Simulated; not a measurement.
# CaSe: the best doping with electrons

CaSe, cubic, space group Fm3̄m (No. 225); a = 5.912 Å, at 300 K. The bands were computed in Quantum ESPRESSO with PBEsol on 16 × 16 × 16 k-points. The Boltzmann equation is solved for rigid bands with a constant relaxation time τ.

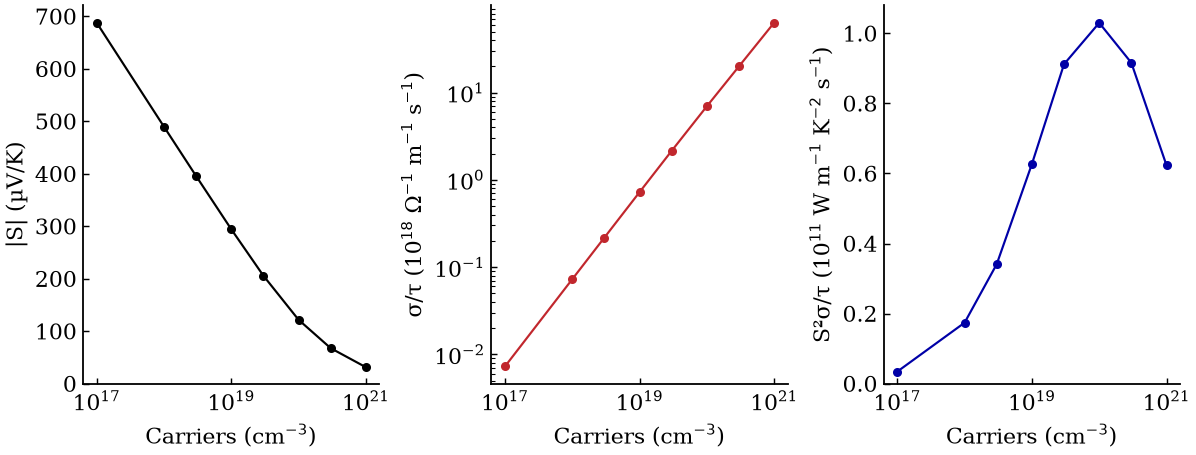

More electrons conduct better but lower |S|; S²σ weighs the two. Of the dopings shown, 10²⁰ cm⁻³ gives the largest S²σ/τ, 1.03 × 10¹¹ W m⁻¹ K⁻² s⁻¹, with |S| = 122 µV/K. To turn this into a power factor one needs τ, which these bands don't give: with τ = 10 fs it would be 10 µW cm⁻¹ K⁻². Whether the crystal can be doped that far is another question. The runs have no spin–orbit coupling.

Measured cost of this study's runs, whether or not they are used above (Quantum ESPRESSO's pw.x, PBEsol, CaSe, 2 atoms, cutoff 86 Ry), all on 8 MPI ranks of Arm Neoverse N1, shared host:

| run | k-mesh | dense mesh | wall time |
| --- | --- | --- | --- |
| SCF | 8×8×8 | – | 13 s |
| states at fixed density | 16×16×16 | 16×16×16 | 42 s |
| bands at fixed density | – | – | 30 s |

Each time is that of one step. Some steps read the files of earlier runs, which need not all be listed here.

[This study's Quantum ESPRESSO runs used version 7.5.]
